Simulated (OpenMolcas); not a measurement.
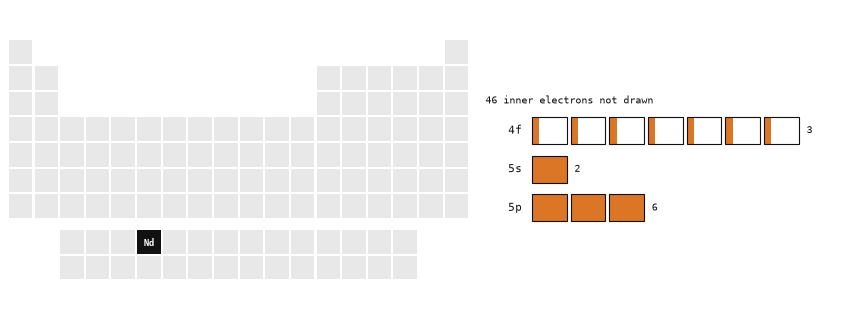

Left, the place of neodymium in the periodic table; right, the outer shells of the leading configuration of the lowest level: a box for each of the 2l + 1 orbitals, shaded by the share of the shell that is filled, with the electron count at the right.

**Multiconfigurational calculation for Nd³⁺ (part 1 of 2)**

System: Nd³⁺, among 8 point charges of −2 e at 3.04 Å, cube (Oh), whose field is part of the energies.
Method: state-averaged CASSCF, active space 3 electrons in the shell 4f, basis ANO-RCC-VDZP, DKH2 scalar Hamiltonian, spin-orbit coupling by RASSI with atomic mean-field integrals (OpenMolcas).

### Input
```
&GATEWAY
Coord
1

Nd 0.0 0.0 0.0
Basis=ANO-RCC-VDZP
Group=XYZ
NoMove
AngMom=0.0 0.0 0.0
AMFI
XField
4 Angstrom 0
1.755145 1.755145 1.755145 -2.000000
1.755145 1.755145 -1.755145 -2.000000
1.755145 -1.755145 1.755145 -2.000000
1.755145 -1.755145 -1.755145 -2.000000
&SEWARD
&RASSCF
FileOrb=start.orb
Symmetry=2
Spin=4
nActEl=3 0 0
Inactive=15 12
Ras2=0 7
CIRoot=35 35 1
SDav=35
CIMx=300
Iter=120 100
PrWF=0.3
OrbListing=Nothing
MaxOrb=0
>>> COPY $Project.JobIph JOB001
&RASSCF
FileOrb=start.orb
Symmetry=2
Spin=2
nActEl=3 0 0
Inactive=15 12
Ras2=0 7
CIRoot=112 112 1
SDav=112
CIMx=300
Iter=120 100
PrWF=0.3
OrbListing=Nothing
MaxOrb=0
CIOnly
>>> COPY $Project.JobIph JOB002
&RASSI
NrOfJobIphs=2 35 89
1 2 3 4 5 6 7 8 9 10 11 12 13 14 15 16 17 18 19 20 21 22 23 24 25 26 27
28 29 30 31 32 33 34 35
1 2 3 4 5 6 7 8 9 10 11 12 13 14 15 16 17 18 19 20 21 22 23 24 25 26 27
28 29 30 31 32 33 34 35 36 37 38 39 40 41 42 43 44 45 46 47 48 49 50 51
52 53 54 55 56 57 58 59 60 61 62 63 64 65 66 67 68 69 70 71 72 73 74 75
76 77 78 79 80 81 82 83 84 85 86 87 88 89
IphNames
JOB001
JOB002
EJob
SpinOrbit
DIPRint=1.0
SOCoupling=1000.0
Subsets=2
Property=9
'ANGMOM' 1 'ANGMOM' 2 'ANGMOM' 3 'MLTPL  1' 1 'MLTPL  1' 2 'MLTPL  1' 3
'AMFI' 1 'AMFI' 2 'AMFI' 3
SOProperty=3
'ANGMOM' 1 'ANGMOM' 2 'ANGMOM' 3
```

The file start.orb holds starting orbitals from an earlier step. A driver script formed the levels outside the program, from RASSI's spin-orbit matrix and the active-space energies, averaged over the components of each term or state.

Run as:
```bash
OMP_NUM_THREADS=1 MOLCAS_MEM=2252 MOLCAS_PROJECT=a pymolcas a.inp > a.log  # once for each step of the input, in one work folder
```

### Log (extracts)
```
--- SEWARD ---
Basis set label: ND.ANO-RCC...7S6P4D2F1G.

      Electronic valence basis set:
      ------------------
      Associated Effective Charge  60.000000 au
      Associated Actual Charge     60.000000 au
      Nuclear Model: Point charge

      Shell  nPrim  nBasis  Cartesian Spherical Contaminant
         s      25       7        X
         p      22       6        X
         d      15       4                 X
         f      11       2                 X
         g       4       1                 X
                  Relativistic Douglas-Kroll-Hess integrals:
                    - DKH order of Hamiltonian: 2
                    - DKH order of Properties : 0
                  Atomic mean-field integrals
--- RASSCF ---
Wave function specifications:
      -----------------------------

      Number of closed shell electrons          54
      Number of electrons in active shells       3
      Max number of holes in RAS1 space          0
      Max nr of electrons in RAS3 space          0
      Number of inactive orbitals               27
      Number of active orbitals                  7
      Number of secondary orbitals              34
      Spin quantum number                      1.5
      State symmetry                             2
Orbital specifications:
      -----------------------

      Symmetry species                           1   2
                                                ag  au
      Frozen orbitals                            0   0
      Inactive orbitals                         15  12
      Active orbitals                            0   7
      RAS1 orbitals                              0   0
      RAS2 orbitals                              0   7
      RAS3 orbitals                              0   0
      Secondary orbitals                        21  13
      Deleted orbitals                           0   0
      Number of basis functions                 36  32
      Number of CSFs                            35
      Number of root(s) required                35
      Iter CI   SX   CI       RASSCF       Energy    max ROT     max BLB   max BLB  Level Ln srch  Step   QN
          iter iter root      energy       change     param      element    value   shift minimum  type update
 Nr of preliminary CI iterations:   1
      Total energies have been shifted. Add                -9000.00 au
        1   1    8    0  -622.93502179    0.00E+00  -8.84E-02   10  23 2 -2.01E-01*  0.18   0.00    SX    NO
        2   1    8    0  -623.01490057   -7.99E-02* -4.29E-02   12  25 1  7.29E-02*  0.46   0.00    SX    NO
        3   1    7    0  -623.02477491   -9.87E-03* -1.09E-02   10  23 1 -2.15E-02*  0.37   0.00    SX    NO
        4   1    7    0  -623.02573202   -9.57E-04* -4.96E-03   14  27 1  7.91E-03*  0.40   0.00    SX    NO
        5   1    7    0  -623.02585348   -1.21E-04*  1.13E-03   11  24 1 -2.74E-03*  0.39   0.76    QN   YES
        6   1    6    0  -623.02587040   -1.69E-05*  3.90E-04   11  21 2  4.26E-04*  0.39   1.03    QN   YES
        7   1    6    0  -623.02587072   -3.12E-07*  1.69E-04   12  22 2  9.62E-05   0.39   0.93    QN   YES
        8   1    5    0  -623.02587077   -5.74E-08* -1.68E-05   12  25 2  2.20E-05   0.39   0.94    QN   YES
        9   1    4    0  -623.02587077   -1.95E-09   6.89E-06   12  16 2 -1.12E-05   0.39   1.36    QN   YES
      Convergence after  9 iterations
       10   1    4    0  -623.02587078   -3.47E-10   6.89E-06   12  16 2 -2.45E-06   0.39   1.36    QN   YES
      Natural orbitals and occupation numbers for root  1
      sym 2:   0.434035   0.203603   0.498097   0.498097   0.498097   0.434035   0.434035
      Natural orbitals and occupation numbers for root  2
      sym 2:   0.224186   0.006198   0.730274   0.267681   0.773556   0.420893   0.577213
      Natural orbitals and occupation numbers for root  3
      sym 2:   0.324310   0.090042   0.204762   0.760431   0.633043   0.445955   0.541458
::    RASSCF root number  1 Total energy:  -9623.09275079
::    RASSCF root number  2 Total energy:  -9623.09267873
::    RASSCF root number  3 Total energy:  -9623.09267873
::    RASSCF root number  4 Total energy:  -9623.09267873
::    RASSCF root number  5 Total energy:  -9623.09261079
::    RASSCF root number  6 Total energy:  -9623.09261079
::    RASSCF root number  7 Total energy:  -9623.09261079
::    RASSCF root number  8 Total energy:  -9623.09255074
::    RASSCF root number  9 Total energy:  -9623.09218991
::    RASSCF root number 10 Total energy:  -9623.09218991
::    RASSCF root number 11 Total energy:  -9623.09218991
::    RASSCF root number 12 Total energy:  -9623.09216895
::    RASSCF root number 13 Total energy:  -9623.09216895
::    RASSCF root number 14 Total energy:  -9623.02631509
::    RASSCF root number 15 Total energy:  -9623.02588969
::    RASSCF root number 16 Total energy:  -9623.02588969
::    RASSCF root number 17 Total energy:  -9623.02588969
::    RASSCF root number 18 Total energy:  -9623.02587858
::    RASSCF root number 19 Total energy:  -9623.02571191
::    RASSCF root number 20 Total energy:  -9623.02571191
::    RASSCF root number 21 Total energy:  -9623.02571191
::    RASSCF root number 22 Total energy:  -9622.98829726
::    RASSCF root number 23 Total energy:  -9622.98813408
::    RASSCF root number 24 Total energy:  -9622.98813408
::    RASSCF root number 25 Total energy:  -9622.98813408
::    RASSCF root number 26 Total energy:  -9622.98802070
::    RASSCF root number 27 Total energy:  -9622.98802070
::    RASSCF root number 28 Total energy:  -9622.98718731
::    RASSCF root number 29 Total energy:  -9622.98718731
::    RASSCF root number 30 Total energy:  -9622.98718731
--- RASSCF ---
Wave function specifications:
      -----------------------------

      Number of closed shell electrons          54
      Number of electrons in active shells       3
      Max number of holes in RAS1 space          0
      Max nr of electrons in RAS3 space          0
      Number of inactive orbitals               27
      Number of active orbitals                  7
      Number of secondary orbitals              34
      Spin quantum number                      0.5
      State symmetry                             2
Orbital specifications:
      -----------------------

      Symmetry species                           1   2
                                                ag  au
      Frozen orbitals                            0   0
      Inactive orbitals                         15  12
      Active orbitals                            0   7
      RAS1 orbitals                              0   0
      RAS2 orbitals                              0   7
      RAS3 orbitals                              0   0
      Secondary orbitals                        21  13
      Deleted orbitals                           0   0
      Number of basis functions                 36  32
      Number of CSFs                           112
      Number of root(s) required               112
      Iter CI   SX   CI       RASSCF       Energy    max ROT     max BLB   max BLB  Level Ln srch  Step   QN
          iter iter root      energy       change     param      element    value   shift minimum  type update
 Nr of preliminary CI iterations:   1
        1   1    0    0 -9622.92515227    0.00E+00   0.00E+00   16  29 2 -7.57E-03*  0.00   0.00    SX    NO
      Natural orbitals and occupation numbers for root  1
      sym 2:   0.474288   0.395233   0.456606   0.424924   0.422542   0.411577   0.414829
      Natural orbitals and occupation numbers for root  2
      sym 2:   0.409875   0.396435   0.428906   0.423301   0.477683   0.412929   0.450871
      Natural orbitals and occupation numbers for root  3
      sym 2:   0.434722   0.395382   0.421275   0.472703   0.414105   0.454866   0.406948
::    RASSCF root number  1 Total energy:  -9623.02705185
::    RASSCF root number  2 Total energy:  -9623.02705185
::    RASSCF root number  3 Total energy:  -9623.02705185
::    RASSCF root number  4 Total energy:  -9623.02700981
::    RASSCF root number  5 Total energy:  -9623.02700981
::    RASSCF root number  6 Total energy:  -9623.02682422
::    RASSCF root number  7 Total energy:  -9623.02682422
::    RASSCF root number  8 Total energy:  -9623.02682422
::    RASSCF root number  9 Total energy:  -9623.02673398
::    RASSCF root number 10 Total energy:  -9623.02673398
::    RASSCF root number 11 Total energy:  -9623.02673398
::    RASSCF root number 12 Total energy:  -9623.00525305
::    RASSCF root number 13 Total energy:  -9623.00525305
::    RASSCF root number 14 Total energy:  -9623.00525305
::    RASSCF root number 15 Total energy:  -9623.00519953
::    RASSCF root number 16 Total energy:  -9623.00519953
::    RASSCF root number 17 Total energy:  -9623.00517164
::    RASSCF root number 18 Total energy:  -9623.00517164
::    RASSCF root number 19 Total energy:  -9623.00517164
::    RASSCF root number 20 Total energy:  -9623.00513968
::    RASSCF root number 21 Total energy:  -9622.99385588
::    RASSCF root number 22 Total energy:  -9622.99385588
::    RASSCF root number 23 Total energy:  -9622.99385588
::    RASSCF root number 24 Total energy:  -9622.99374129
::    RASSCF root number 25 Total energy:  -9622.99374129
::    RASSCF root number 26 Total energy:  -9622.99368942
::    RASSCF root number 27 Total energy:  -9622.99368942
::    RASSCF root number 28 Total energy:  -9622.99368942
::    RASSCF root number 29 Total energy:  -9622.99361250
::    RASSCF root number 30 Total energy:  -9622.99323747
```

(Continued in part 2.) Outcome of the run: converged.

Run time: the OpenMolcas run behind this took 27 s of wall time on one thread of Arm Neoverse V2. The host was shared with other jobs, which can slow a run.
